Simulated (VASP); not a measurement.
# Gap, carriers and strain in Sb2Au, part 2 of 2

Wanted: where the band edges of Sb2Au lie, how heavy the carriers are and how strain moves the gap. The start is a cell from a database of measured crystal structures.

VASP 6.6.1, plane waves and PAW; the level of theory is named at each step.

Still holding for the runs below: This run has no spin polarisation. Its electron count is odd, so without a moment it is a metal by construction.

So far. Step 3 (Bands on a dense mesh): Of the bands kept, 2 cross the Fermi level on this path.

## 4. Bands with spin-orbit coupling

This step: PBE, spin-orbit coupling; plane waves and PAW (Sb, Au) (VASP 6.6.1).

Spin-orbit coupling can split and shift the band edges, more so for heavy elements, so the bands are solved again with spinors.

The input, INCAR:

```
SYSTEM = Sb2Au
PREC = Accurate
ENCUT = 400
EDIFF = 1E-06
NELM = 100
ISMEAR = 0
SIGMA = 0.02
LREAL = .FALSE.
ALGO = Normal
GGA = PE
LNONCOLLINEAR = .TRUE.
MAGMOM = 0 0 0 0 0 0 0 0 0
NBANDS = 32
GGA_COMPAT = .FALSE.
LASPH = .TRUE.
LSORBIT = .TRUE.
LMAXMIX = 4
LORBIT = 11
LWAVE = .FALSE.
LCHARG = .FALSE.
KPAR = 4
ISIF = 2
```

The input, POSCAR:

```
Sb2Au
1.0
    0.0000000000      3.3280000000      3.3280000000
    3.3280000000      0.0000000000      3.3280000000
    3.3280000000      3.3280000000      0.0000000000
Sb Au
2 1
Direct
    0.2500000000      0.2500000000      0.2500000000
    0.7500000000      0.7500000000      0.7500000000
    0.0000000000      0.0000000000      0.0000000000
```

The input, KPOINTS:

```
Automatic mesh
0
Gamma
8 8 8
0 0 0
```

The input, KPOINTS_OPT:

```
Line mode
16
Line-mode
Reciprocal
  0.00000000   0.00000000   0.00000000 GAMMA
  0.50000000   0.00000000   0.50000000 X

  0.50000000   0.00000000   0.50000000 X
  0.50000000   0.25000000   0.75000000 W

  0.50000000   0.25000000   0.75000000 W
  0.37500000   0.37500000   0.75000000 K

  0.37500000   0.37500000   0.75000000 K
  0.00000000   0.00000000   0.00000000 GAMMA

  0.00000000   0.00000000   0.00000000 GAMMA
  0.50000000   0.50000000   0.50000000 L

  0.50000000   0.50000000   0.50000000 L
  0.62500000   0.25000000   0.62500000 U

  0.62500000   0.25000000   0.62500000 U
  0.50000000   0.25000000   0.75000000 W

  0.50000000   0.25000000   0.75000000 W
  0.50000000   0.50000000   0.50000000 L

  0.50000000   0.50000000   0.50000000 L
  0.37500000   0.37500000   0.75000000 K

  0.62500000   0.25000000   0.62500000 U
  0.50000000   0.00000000   0.50000000 X
```

PAW data sets: Sb and Au (PBE family, release 64).

Launch:

```console
mpirun -np 4 vasp_ncl
```

The program printed:

```text
[... set-up lines as in an earlier step ...]
 entering main loop
       N       E                     dE             d eps       ncg     rms          rms(c)
DAV:   1     0.101257464817E+03    0.10126E+03   -0.70676E+03  1864   0.899E+02
DAV:   2    -0.642361734126E+01   -0.10768E+03   -0.10194E+03  2136   0.194E+02
DAV:   3    -0.121972481941E+02   -0.57736E+01   -0.56327E+01  2272   0.462E+01
DAV:   4    -0.122721875489E+02   -0.74939E-01   -0.74808E-01  2064   0.572E+00
DAV:   5    -0.122732065537E+02   -0.10190E-02   -0.10190E-02  2264   0.740E-01    0.962E+00
DAV:   6    -0.116443978575E+02    0.62881E+00   -0.36222E+00  2008   0.204E+01    0.810E+00
DAV:   7    -0.115886496085E+02    0.55748E-01   -0.30804E-01  1920   0.565E+00    0.459E+00
DAV:   8    -0.115758711176E+02    0.12778E-01   -0.52614E-02  2080   0.183E+00    0.173E+00
DAV:   9    -0.115728697964E+02    0.30013E-02   -0.79888E-03  2056   0.932E-01    0.203E-01
DAV:  10    -0.115723263101E+02    0.54349E-03   -0.22994E-03  2104   0.471E-01    0.115E-01
DAV:  11    -0.115723885318E+02   -0.62222E-04   -0.33663E-04  2008   0.110E-01    0.792E-02
DAV:  12    -0.115723846386E+02    0.38931E-05   -0.20130E-05  2216   0.436E-02    0.301E-02
DAV:  13    -0.115723855927E+02   -0.95404E-06   -0.16733E-06  1864   0.888E-03
   1 F= -.11572386E+02 E0= -.11572344E+02  d E =-.834717E-04  mag=     0.0000    -0.0000     0.0000
 Start KPOINTS_OPT (optional k-point list driver)
k-point batch [1-29\160]
       N       E                     dE             ncg
DAV:   1     0.518702688717E+04   -0.58406E+04     1856
DAV:   2     0.205284916502E+04   -0.31342E+04     2128
DAV:   3     0.190241366300E+04   -0.15044E+03     2312
DAV:   4     0.190013462958E+04   -0.22790E+01     2136
DAV:   5     0.190009137478E+04   -0.43255E-01     2368
DAV:   6     0.190009051402E+04   -0.86076E-03     2168
DAV:   7     0.190009048294E+04   -0.31080E-04     2392
DAV:   8     0.190009048207E+04   -0.86791E-06     1672
[...]
k-point batch [146-160\160]
       N       E                     dE             ncg
DAV:   1     0.961531942702E+04   -0.56098E+04      960
DAV:   2     0.800557846889E+04   -0.16097E+04     1128
DAV:   3     0.794404891814E+04   -0.61530E+02     1192
DAV:   4     0.794341981640E+04   -0.62910E+00     1112
DAV:   5     0.794340804831E+04   -0.11768E-01     1248
DAV:   6     0.794340773643E+04   -0.31188E-03     1120
DAV:   7     0.794340772478E+04   -0.11651E-04     1240
DAV:   8     0.794340772435E+04   -0.43228E-06      896
```

Elapsed: 88 s, on 4 MPI ranks of Intel Xeon 6975P-C (Granite Rapids), shared host; peak memory 1.4 GiB.

OUTCAR, selected parts (step 4):

```text
The static configuration has the point symmetry O_h .

 Found     29 irreducible k-points:

   k-points           NKPTS =     29   k-points in BZ     NKDIM =     29   number of bands    NBANDS=     32

   NELECT =      21.0000    total number of electrons

 E-fermi :   8.9015

 k-point     1 :       0.0000    0.0000    0.0000
  band No.  band energies     occupation
    ...
     18       8.5350      1.00000
     19       8.6048      1.00000
     20       8.6048      1.00000
     21       8.6048      1.00000
     22       8.6048      1.00000
     23       9.7830      0.00000
     24       9.7830      0.00000
     25       9.7830      0.00000
     26       9.7830      0.00000
     27      10.4181      0.00000
    ...

 k-point     2 :       0.1250    0.0000    0.0000
  band No.  band energies     occupation
    ...
     16       7.0622      1.00000
     17       7.9315      1.00000
     18       7.9315      1.00000
     19       8.2480      1.00000
     20       8.2480      1.00000
     21       8.9918      0.00000
     22       8.9918      0.00000
     23       9.3211      0.00000
     24       9.3211      0.00000
     25       9.6860      0.00000
    ...

  Total        3.9982535      3.9982535      3.9982535      0.0000000      0.0000000     -0.0000000
  in kB       86.8962355     86.8962355     86.8962355      0.0000000      0.0000000     -0.0000000
  external PRESSURE =      86.8962355 kB  Pullay stress =       0.0000000 kB

 POSITION                                       TOTAL-FORCE (eV/Angst)
 -----------------------------------------------------------------------------------
      1.66400      1.66400      1.66400        -0.000000      0.000000     -0.000000
      4.99200      4.99200      4.99200         0.000000     -0.000000      0.000000
      0.00000      0.00000      0.00000        -0.000000      0.000000     -0.000000
 -----------------------------------------------------------------------------------
    total drift:                                0.000000     -0.000000     -0.000000

  FREE ENERGIE OF THE ION-ELECTRON SYSTEM (eV)
  ---------------------------------------------------
  free  energy   TOTEN  =       -11.5723855927 eV

  energy  without entropy=      -11.5723021210  energy(sigma->0) =      -11.57234386

 Spin-Orbit-Coupling matrix elements
 Ion:    1  E_soc:     -0.1246701
 Ion:    2  E_soc:     -0.1246701
 Ion:    3  E_soc:     -0.6026055

 total charge
# of ion       s       p       d       tot
------------------------------------------
    1        1.267   1.076   0.045   2.388
    2        1.267   1.076   0.045   2.388
    3        0.623   0.460   8.668   9.751
--------------------------------------------------
tot          3.156   2.611   8.759  14.526

 magnetization (x)
# of ion       s       p       d       tot
------------------------------------------
    1       -0.000   0.000  -0.000   0.000
    2        0.000   0.000  -0.000   0.000
    3       -0.000  -0.000  -0.000  -0.000
--------------------------------------------------
tot         -0.000   0.000  -0.000   0.000

 magnetization (y)
# of ion       s       p       d       tot
------------------------------------------
    1       -0.000   0.000   0.000  -0.000
    2        0.000   0.000   0.000   0.000
    3       -0.000   0.000   0.000  -0.000
--------------------------------------------------
tot          0.000   0.000   0.000   0.000

 magnetization (z)
# of ion       s       p       d       tot
------------------------------------------
    1        0.000   0.000   0.000   0.000
    2        0.000   0.000   0.000   0.000
    3       -0.000  -0.000   0.000  -0.000
--------------------------------------------------
tot         -0.000  -0.000   0.000   0.000

[... 7 parts as in an earlier step ...]

[... 5 further parts left out ...]
```

Numbers from this step:

```
bands                : 32
irreducible k-points : 29
free energy (TOTEN)  : -11.57 eV
Fermi energy         : 8.902 eV
pressure             : 8.690 GPa
```

The spin moment in the PAW sphere vanishes on all atoms.

On-site spin-orbit energy by atom:

```
atom  on-site spin-orbit energy (eV)
 Sb1                          -0.125
 Sb2                          -0.125
 Au3                          -0.603
```

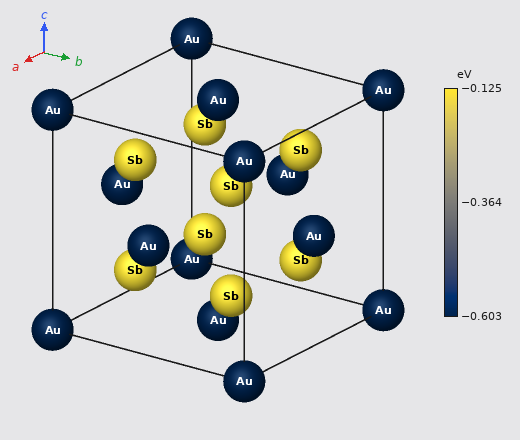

Atoms coloured by on-site spin-orbit energy. Some periodic images of atoms are drawn too.

Electronic bands along the path, in eV, zero at the Fermi level; # counts the bands kept:

```
    point    #17    #18    #19    #20   #21   #22   #23   #24
        Γ  -0.30  -0.30  -0.30  -0.30  0.88  0.88  0.88  0.88
        X  -3.55  -3.55   0.34   0.34  3.25  3.25  3.91  3.91
        W  -0.72  -0.72  -0.70  -0.70  2.01  2.01  3.24  3.24
        K  -2.46  -2.46   1.40   1.40  1.64  1.64  2.23  2.23
        Γ  -0.30  -0.30  -0.30  -0.30  0.88  0.88  0.88  0.88
        L  -2.16  -2.16  -1.56  -1.56  0.11  0.11  0.21  0.21
        U  -2.46  -2.46   1.40   1.40  1.64  1.64  2.23  2.23
        W  -0.72  -0.72  -0.70  -0.70  2.01  2.01  3.24  3.24
        L  -2.16  -2.16  -1.56  -1.56  0.11  0.11  0.21  0.21
        K  -2.46  -2.46   1.40   1.40  1.64  1.64  2.23  2.23
jump to U  -2.46  -2.46   1.40   1.40  1.64  1.64  2.23  2.23
        X  -3.55  -3.55   0.34   0.34  3.25  3.25  3.91  3.91
```

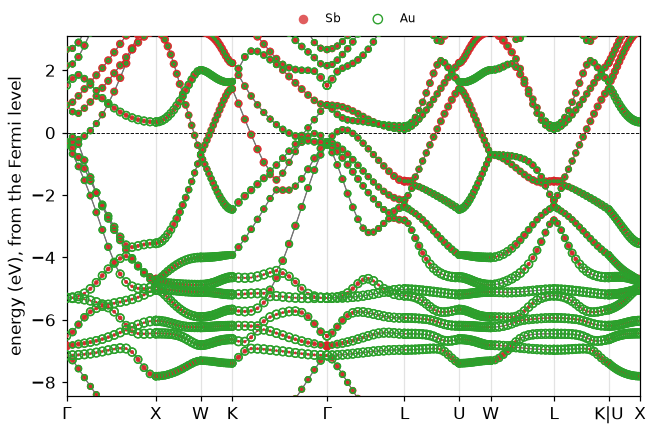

Electronic bands along the path; dots are coloured as in the legend, and their area grows with the weight.

## 5. Orbitals for bands with HSE06

This step: PBE; plane waves and PAW (Sb, Au) (VASP 6.6.1).

The hybrid starts from PBE orbitals, which saves many expensive cycles.

The input, INCAR:

```
SYSTEM = Sb2Au
PREC = Accurate
ENCUT = 400
EDIFF = 1E-05
NELM = 100
ISMEAR = 0
SIGMA = 0.02
LREAL = .FALSE.
ALGO = Normal
GGA = PE
NBANDS = 16
LASPH = .TRUE.
LORBIT = 11
LWAVE = .TRUE.
LCHARG = .FALSE.
KPAR = 4
```

POSCAR is that of step 4.

The input, KPOINTS:

```
Automatic mesh
0
Gamma
4 4 4
0 0 0
```

Launch:

```console
mpirun -np 4 vasp_std
```

The program printed:

```text
[... set-up lines as in an earlier step ...]
 entering main loop
       N       E                     dE             d eps       ncg     rms          rms(c)
DAV:   1     0.942294277408E+02    0.94229E+02   -0.69437E+03   256   0.846E+02
DAV:   2    -0.886709446605E+01   -0.10310E+03   -0.10032E+03   336   0.183E+02
DAV:   3    -0.118448590247E+02   -0.29778E+01   -0.29619E+01   312   0.367E+01
DAV:   4    -0.118646915765E+02   -0.19833E-01   -0.19689E-01   312   0.340E+00
DAV:   5    -0.118650317674E+02   -0.34019E-03   -0.33996E-03   336   0.402E-01    0.834E+00
DAV:   6    -0.112668529942E+02    0.59818E+00   -0.38439E+00   272   0.184E+01    0.704E+00
DAV:   7    -0.112190259282E+02    0.47827E-01   -0.24848E-01   264   0.476E+00    0.394E+00
DAV:   8    -0.112073929999E+02    0.11633E-01   -0.43029E-02   304   0.147E+00    0.343E-01
DAV:   9    -0.112049790770E+02    0.24139E-02   -0.10594E-02   304   0.107E+00    0.129E-01
DAV:  10    -0.112050705319E+02   -0.91455E-04   -0.65324E-04   296   0.154E-01    0.428E-02
DAV:  11    -0.112050741681E+02   -0.36363E-05   -0.22307E-05   240   0.412E-02
   1 F= -.11205074E+02 E0= -.11204512E+02  d E =-.112351E-02
 writing wavefunctions
```

Run time: 2.8 s. Hardware: 4 MPI ranks; peak memory 0.65 GiB.

Parts of OUTCAR (step 5):

```text
   k-points           NKPTS =      8   k-points in BZ     NKDIM =      8   number of bands    NBANDS=     16

   NELECT =      21.0000    total number of electrons

 E-fermi :   9.0350

 k-point     1 :       0.0000    0.0000    0.0000
  band No.  band energies     occupation
    ...
      6       3.4360      2.00000
      7       3.4360      2.00000
      8       8.5419      2.00000
      9       8.5419      2.00000
     10       8.5419      2.00000
     11       9.3880      0.00000
     12       9.3880      0.00000
     13       9.3880      0.00000
     14      10.4120      0.00000
     15      11.4135      0.00000
    ...

  Total        4.1608096      4.1608096      4.1608096      0.0000000     -0.0000000      0.0000000
  in kB       90.4291562     90.4291562     90.4291562      0.0000000     -0.0000000      0.0000000
  external PRESSURE =      90.4291562 kB  Pullay stress =       0.0000000 kB

 POSITION                                       TOTAL-FORCE (eV/Angst)
 -----------------------------------------------------------------------------------
      1.66400      1.66400      1.66400         0.000000      0.000000      0.000000
      4.99200      4.99200      4.99200        -0.000000     -0.000000     -0.000000
      0.00000      0.00000      0.00000         0.000000      0.000000      0.000000
 -----------------------------------------------------------------------------------
    total drift:                                0.000000     -0.000000      0.000000

  FREE ENERGIE OF THE ION-ELECTRON SYSTEM (eV)
  ---------------------------------------------------
  free  energy   TOTEN  =       -11.2050741681 eV

  energy  without entropy=      -11.2039506583  energy(sigma->0) =      -11.20451241

[... 6 parts as in an earlier step ...]

[... 10 further parts left out ...]
```

The k-mesh is coarse for a metal.

Numbers from this step:

| Item | Value |
| --- | --- |
| SCF cycles | 11 |
| bands | 16 |
| irreducible k-points | 8 |
| free energy (TOTEN) | -11.21 eV |
| energy at zero smearing | -11.20 eV |
| Fermi energy | 9.035 eV |
| pressure | 9.043 GPa |

The run ends at a pressure of 9.04 GPa.

## 6. Bands with HSE06

This step: HSE06; plane waves and PAW (Sb, Au) (VASP 6.6.1).

A quarter of screened exact exchange corrects much of the semilocal gap error; its cost forces a coarser mesh.

The input, INCAR:

```
SYSTEM = Sb2Au
PREC = Accurate
ENCUT = 400
EDIFF = 1E-06
NELM = 100
ISMEAR = 0
SIGMA = 0.02
LREAL = .FALSE.
ALGO = Normal
LHFCALC = .TRUE.
AEXX = 0.25
GGA = PE
HFSCREEN = 0.2
LASPH = .TRUE.
NBANDS = 16
PRECFOCK = Fast
LORBIT = 11
LWAVE = .FALSE.
LCHARG = .FALSE.
KPAR = 4
ISIF = 2
```

POSCAR is that of step 5.

KPOINTS is that of step 5.

Changes to KPOINTS_OPT since step 4:

```diff
@@ -1,3 +1,3 @@
 Line mode
-16
+8
 Line-mode
```

The run starts from files that an earlier step left in the folder.

Launch:

```console
mpirun -np 4 vasp_std
```

The program printed:

```text
[banner, memory and clock lines left out]
running    4 mpi-ranks, on    1 nodes
 distrk:  each k-point on    1 cores,    4 groups
 distr:  one band on    1 cores,    1 groups

 POSCAR found type information on POSCAR SbAu
 POSCAR found :  2 types and       3 ions
 LDA part: xc-table for (Slater+PW92), standard interpolation
 found WAVECAR, reading the header
 POSCAR, INCAR and KPOINTS ok, starting setup
 FFT: planning ... GRIDC
 FFT: planning ... GRID_SOFT
 FFT: planning ... GRID
 reading WAVECAR
 the WAVECAR file was read successfully
 initial charge from wavefunction
 entering main loop
       N       E                     dE             d eps       ncg     rms          rms(c)
DAV:   1    -0.131941547482E+02   -0.13194E+02   -0.31697E+00   256   0.118E+01    0.201E+01
DAV:   2    -0.131838919943E+02    0.10263E-01   -0.10811E-01   280   0.357E+00    0.131E+01
DAV:   3    -0.131848801236E+02   -0.98813E-03   -0.16458E-02   296   0.104E+00    0.805E+00
DAV:   4    -0.131844064371E+02    0.47369E-03   -0.14189E-03   296   0.348E-01    0.476E+00
DAV:   5    -0.131843253840E+02    0.81053E-04   -0.34290E-04   280   0.154E-01    0.282E+00
DAV:   6    -0.131843145663E+02    0.10818E-04   -0.39600E-05   280   0.414E-02    0.168E+00
DAV:   7    -0.131843172501E+02   -0.26838E-05   -0.14463E-05   288   0.265E-02    0.101E+00
DAV:   8    -0.131843226471E+02   -0.53970E-05   -0.34345E-06   272   0.109E-02    0.599E-01
DAV:   9    -0.131843294041E+02   -0.67570E-05   -0.91488E-07   208   0.633E-03    0.358E-01
DAV:  10    -0.131843332774E+02   -0.38733E-05   -0.45250E-07   152   0.479E-03    0.214E-01
DAV:  11    -0.131843351464E+02   -0.18689E-05   -0.15446E-07   152   0.310E-03    0.128E-01
DAV:  12    -0.131843360139E+02   -0.86753E-06   -0.55481E-08   144   0.190E-03
   1 F= -.13184336E+02 E0= -.13183774E+02  d E =-.112349E-02
 Start KPOINTS_OPT (optional k-point list driver)
k-point batch [1-8\80]
       N       E                     dE             ncg
DAV:   1     0.132188937897E+04   -0.95373E+03      256
DAV:   2     0.420177177859E+03   -0.90171E+03      296
DAV:   3     0.358183255595E+03   -0.61994E+02      320
DAV:   4     0.356143232950E+03   -0.20400E+01      296
DAV:   5     0.356102994366E+03   -0.40239E-01      336
DAV:   6     0.356101031243E+03   -0.19631E-02      320
DAV:   7     0.356100924672E+03   -0.10657E-03      248
DAV:   8     0.356100918500E+03   -0.61726E-05      232
DAV:   9     0.356100918112E+03   -0.38830E-06      216
[...]
k-point batch [73-80\80]
       N       E                     dE             ncg
DAV:   1     0.122447332099E+04   -0.31056E+04      264
DAV:   2     0.321080417113E+03   -0.90339E+03      288
DAV:   3     0.276171606150E+03   -0.44909E+02      304
DAV:   4     0.275338524117E+03   -0.83308E+00      312
DAV:   5     0.275329822215E+03   -0.87019E-02      344
DAV:   6     0.275329654458E+03   -0.16776E-03      304
DAV:   7     0.275329649153E+03   -0.53049E-05      312
DAV:   8     0.275329648955E+03   -0.19733E-06      232
```

Run time: 6.6 min. Hardware: 4 MPI ranks; peak memory 1.1 GiB; 25 min of CPU time.

From OUTCAR (step 6):

```text
   k-points           NKPTS =      8   k-points in BZ     NKDIM =     64   number of bands    NBANDS=     16

   NELECT =      21.0000    total number of electrons

  exchange ACFDT corr.  =         0.00000000  see jH, gK, PRB 81, 115126

 E-fermi :   8.8817

 k-point     1 :       0.0000    0.0000    0.0000
  band No.  band energies     occupation
    ...
      6       2.2017      2.00000
      7       2.2017      2.00000
      8       8.2378      2.00000
      9       8.2379      2.00000
     10       8.2379      2.00000
     11       9.3240      0.00000
     12       9.3240      0.00000
     13       9.3240      0.00000
     14      10.9802      0.00000
     15      11.6233      0.00000
    ...

  Total        2.7561256      2.7561256      2.7561256      0.0000000      0.0000000      0.0000000
  in kB       59.9003876     59.9003876     59.9003876      0.0000000      0.0000000      0.0000000
  external PRESSURE =      59.9003876 kB  Pullay stress =       0.0000000 kB

 POSITION                                       TOTAL-FORCE (eV/Angst)
 -----------------------------------------------------------------------------------
      1.66400      1.66400      1.66400        -0.000000     -0.000000     -0.000000
      4.99200      4.99200      4.99200         0.000000      0.000000      0.000000
      0.00000      0.00000      0.00000        -0.000000     -0.000000      0.000000
 -----------------------------------------------------------------------------------
    total drift:                                0.000000      0.000000      0.000000

  FREE ENERGIE OF THE ION-ELECTRON SYSTEM (eV)
  ---------------------------------------------------
  free  energy   TOTEN  =       -13.1843360139 eV

  energy  without entropy=      -13.1832125253  energy(sigma->0) =      -13.18377427

[... 7 parts as in an earlier step ...]

[... 9 further parts left out ...]
```

The k-mesh is coarse for exact exchange; levels may shift by about 0.1 eV on a finer one. The PAW data sets were made with PBE, which is usual practice but a small mismatch for other functionals.

Numbers from this step:

```
SCF cycles              : 12
free energy (TOTEN)     : -13.18 eV
energy at zero smearing : -13.18 eV
Fermi energy            : 8.882 eV
pressure                : 5.990 GPa
```

Electronic bands along the path, in eV, zero at the Fermi level; # counts the bands kept:

```
    point     #6     #7     #8     #9    #10   #11   #12   #13
        Γ  -6.68  -0.64  -0.64  -0.64   0.44  0.44  0.44  2.10
        X  -6.36  -5.47  -5.47  -4.66   0.45  4.00  4.00  4.33
        W  -6.64  -6.50  -5.02  -0.94  -0.94  2.43  3.56  3.92
        K  -6.69  -6.03  -4.66  -3.10   1.67  1.88  2.29  4.17
        Γ  -6.68  -0.64  -0.64  -0.64   0.44  0.44  0.44  2.10
        L  -6.64  -2.91  -2.91  -2.80  -1.81  0.01  0.01  5.36
        U  -6.69  -6.03  -4.66  -3.10   1.67  1.88  2.29  4.17
        W  -6.64  -6.50  -5.02  -0.94  -0.94  2.43  3.56  3.92
        L  -6.64  -2.91  -2.91  -2.80  -1.81  0.01  0.01  5.36
        K  -6.69  -6.03  -4.66  -3.10   1.67  1.88  2.29  4.17
jump to U  -6.69  -6.03  -4.66  -3.10   1.67  1.88  2.29  4.17
        X  -6.36  -5.47  -5.47  -4.66   0.45  4.00  4.00  4.33
```

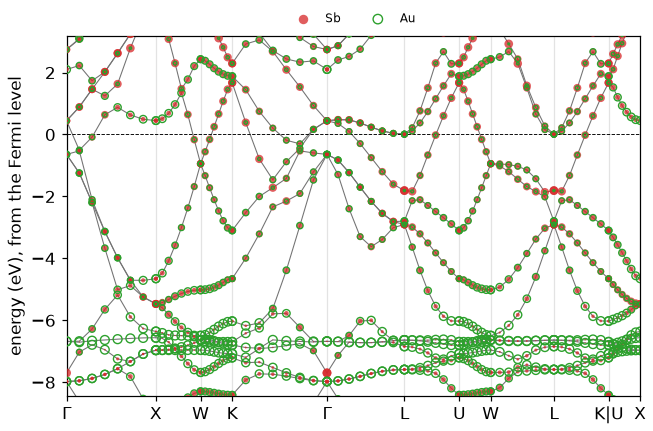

Electronic bands along the path; dots are coloured as in the legend, and their area grows with the weight.

## 7. Outcome

* gap, PBE: none
* gap with spin-orbit coupling: none
* gap, HSE06 without spin-orbit coupling: none

At this level the bands overlap or touch. Masses were not obtained, since there is no gap at this level. The strain response was not obtained, since there is no gap at this level.

[Lines on the potential files, build, host, timing and source positions are cut from VASP's logs without a mark.]

[Logs are printed without paths, hosts, clocks, repeated set-up lines and the standing remarks that a program may print on its own settings, such as how far it seeks lower states.]

[Hosts, paths, dates, database ids (printed as entryN), source tags and the programs' standing remarks are cut or masked in the printed files.]

[In band tables of VASP the shares of atoms and orbitals are scaled to a sum of 1 inside the atoms' spheres.]
